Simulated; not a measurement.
# Magnetic order in a calculation of Gd₂Ti₂O₇

Gd₂Ti₂O₇ in the cubic space group Fd3̄m. Collinear spins, PBEsol+U. Arrows show the moments; their direction in space is only a way to draw them. Other atoms are drawn small. Thin lines mark a cell that repeats in the calculation.

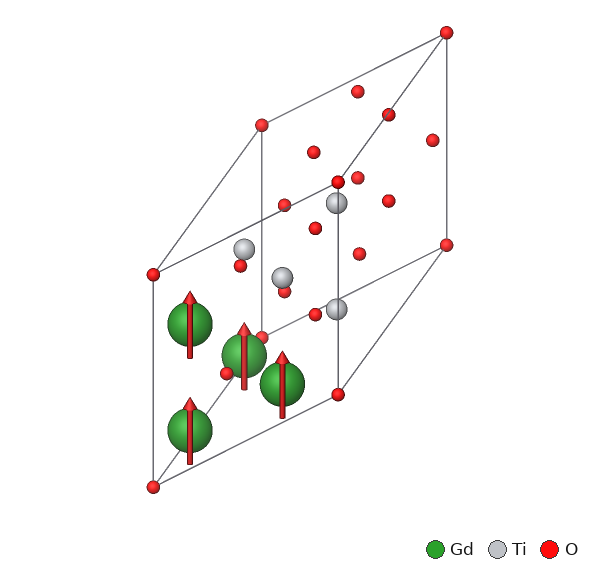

The Gd atoms carry 6.81 μB each, as the program attributes them to the atoms. All Gd moments point the same way: the order is ferromagnetic. Whether this order is the lowest in energy takes runs of other orders to tell.

Measured cost: 2.3 s on 1 × NVIDIA GB200 (shared by up to 2 runs) with 32 threads of Arm Neoverse V2, shared host (SCF, PBEsol+U, spin-polarised, Gd2Ti2O7, 22 atoms, k-mesh 4×4×4, cutoff 420 eV).
